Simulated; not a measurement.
# InH₃ (triplet): trial inputs and their diagnosis

2 inputs are run for InH₃ (triplet) as typed; the log has to tell whether the result can be used and what must change.

Program: an electronic-structure code, Gaussian basis. Level of theory: the settings change from run to run. These are calculated values, not measurements.

21 further runs of the same task are left out: 7 for a known fault of the program, 6 that didn't finish, 8 set aside as unsound or not needed.

## (1) The geometry

The geometry is a PBE0/def2-TZVP stationary point (not a proven minimum). No spin-orbit coupling is included. Elements past krypton take def2 core potentials.

4 atoms, charge 0, spin multiplicity 3.

Atoms are counted from 1 here; the program's logs count them from 0.

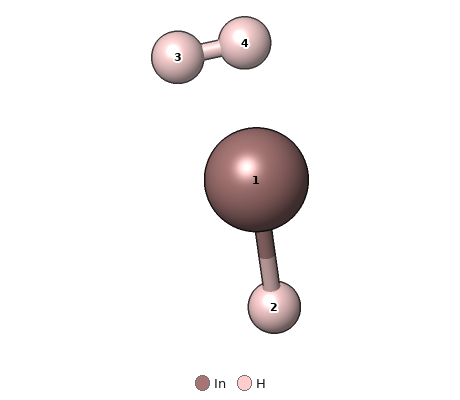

The structure; indium brown, hydrogen pink; atoms are numbered from 1 in the order of the file.

## (2) Input 1

Contents of in.yaml:

```yaml
crystal:
  periodic: [false, false, false]
  atoms:
    - {symbol: In, position_ang: [0.000000, 0.017034, -0.038458]}
    - {symbol: H, position_ang: [0.000000, -1.726316, -0.276632]}
    - {symbol: H, position_ang: [0.384545, -0.107040, 2.328746]}
    - {symbol: H, position_ang: [-0.384545, -0.107040, 2.328746]}
basis:
  gaussian: {orbitals: def2-SVP}
magnetization: {spin_polarized: false, initial_magnetization: 2}
correlation: {method: qcisd_t, electrons: outside_noble_gas}
output: {forces: true}
```

Run with:

```console
dft run in.yaml --threads 1 --pin off --events-out ev --progress --plain --max-ram 2393MiB
```

The log of the run:

```text
Error: YAML parse error: error: line 11 column 23: unknown variant `qcisd_t`, expected one of mp2, rpa, ccsd, ccsd_t, bccd, bccd_t, ccsdt, ccsdt_q, ccsdt_q_b, ccsdtq, fci, sc_nevpt2, fic_nevpt4_sd, fic_mrcisd_q, fic_mrcisd_q_relaxed
  --> <input>:11:23
   |
 9 |   gaussian: {orbitals: def2-SVP}
10 | magnetization: {spin_polarized: false, initial_magnetization: 2}
11 | correlation: {method: qcisd_t, electrons: outside_noble_gas}
   |                       ^ unknown variant `qcisd_t`, expected one of mp2, rpa, ccsd, ccsd_t, bccd, bccd_t, ccsdt, ccsdt_q, ccsdt_q_b, ccsdtq, fci, sc_nevpt2, fic_nevpt4_sd, fic_mrcisd_q, fic_mrcisd_q_relaxed
12 | output: {forces: true}
   |
```

Run time: 0.03 s. Hardware: 1 thread of Arm Neoverse V2, shared host.

Diagnosis: The run was refused. The method's name isn't one that the program knows. Fix: name one from the list in the message.

## (3) Input 2

Contents of in.yaml:

```yaml
crystal:
  periodic: [false, false, false]
  atoms:
    - {symbol: In, position_ang: [0.000000, 0.017034, -0.038458]}
    - {symbol: H, position_ang: [0.000000, -1.726316, -0.276632]}
    - {symbol: H, position_ang: [0.384545, -0.107040, 2.328746]}
    - {symbol: H, position_ang: [-0.384545, -0.107040, 2.328746]}
basis:
  gaussian: {orbitals: def2-TZVPP, fitting: {mean_field: def2-universal-jkfit}}
magnetization: {spin_polarized: false, initial_magnetization: 2}
correlation: {method: ccsdtq, electrons: all}
```

The command is unchanged.

The log of the run:

```text
Functional definition: HF
  name "HF"
  cite "Fock, Z. Phys. 61, 126 (1930) doi:10.1007/BF01340294"
  parent pbe
  exchange = exact_x
  correlation = 0
272 factors; integrals over basis functions are off by at most 1.2e0 eV
mean field evaluation 1: about -5192.4214 eV, gradient 8.6e0 eV
mean field evaluation 2: about -5193.1679 eV, gradient 3.8e0 eV
mean field evaluation 4: about -5193.3726 eV, gradient 7.4e-1 eV
mean field evaluation 8: about -5192.4216 eV, gradient 8.6e0 eV
mean field evaluation 16: about -5192.7190 eV, gradient 3.4e0 eV
mean field evaluation 32: about -5188.6267 eV, gradient 1.7e0 eV
mean field -5193.39400253 eV, -190.8537093841 hartree, gradient 3.3e-6 eV, S^2 2.000000; 3 other end points of the search recorded, 0 dependent functions left out
mean field evaluation 64: about -5193.3783 eV, gradient 2.0e0 eV
determinant -5193.39400253 eV, -190.8537093841 hartree, with singles and doubles -5203.20039854 eV, -191.2140877903 hartree
determinant -5192.16383412 eV, -190.8085015290 hartree, with singles and doubles -5202.05863686 eV, -191.1721288225 hartree
reference -5193.39400253 eV, -190.8537093841 hartree; 13, 11 occupied and 79, 81 virtual orbitals, 272 factors
Error: with its amplitudes the run needs 1628.92 GiB of memory by its plan, which may be too low or too high, and 2.33 GiB are given
refused for memory
```

It took 3.8 s on 1 thread of Arm Neoverse V2, shared host.

What is wrong: The run was refused for memory. The method is too large for the memory allowed. To mend it, freeze cores, shrink the basis or take a lower level.

## (4) How the runs ended

| input | level | ended | cause | time |
| --- | --- | --- | --- | --- |
| 1 | 'qcisd_t'/def2-SVP | refused | the method's name isn't one that the program knows | 0.03 s |
| 2 | CCSDTQ on ROHF/def2-TZVPP | out of memory | the method is too large for the memory allowed | 3.8 s |

1 refused, 1 out of memory.
